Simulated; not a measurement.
# Relaxation around Mn on the Al site in Al₂O₃

Mn on the Al site in Al₂O₃, a crystal with space group R3̄c: charge state −2, in a supercell of 80 atoms whose total spin moment was set to 2 μB. The atoms were relaxed with PBEsol.

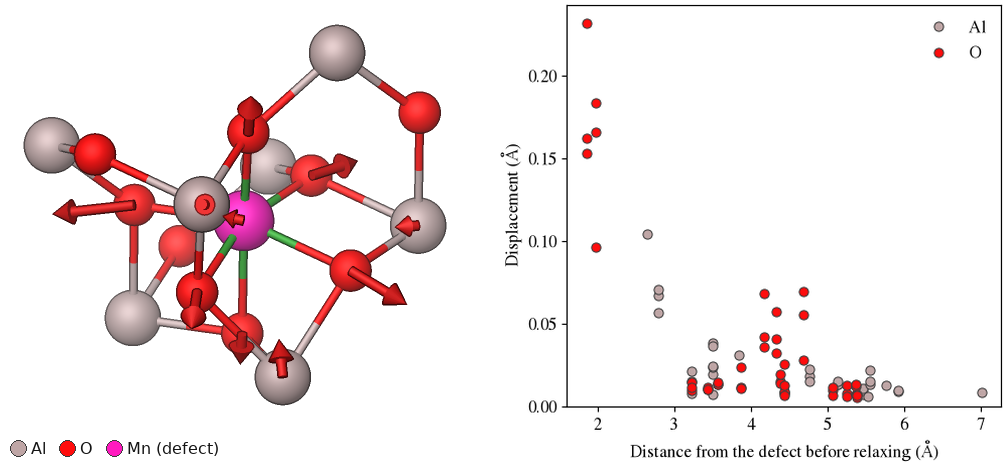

Left: the surroundings of the defect before relaxing, with arrows 6 times as long as the displacements. Right: how far each other atom moves.

The nearest neighbours of the Mn atom are six O. Their distance from it grows from 1.92 to 2.08 Å on average. The largest displacement of another atom is 0.23 Å; beyond 4.8 Å, half the shortest distance between a defect and its periodic image, no atom moves by more than 0.03 Å.

Run time: 7.3 min on 4 threads of Arm Neoverse V1, shared host (relaxation of atoms, PBEsol, spin-polarised, MnAl31O48, 80 atoms, charge -2, k-mesh 1×1×1, cutoff 420 eV).
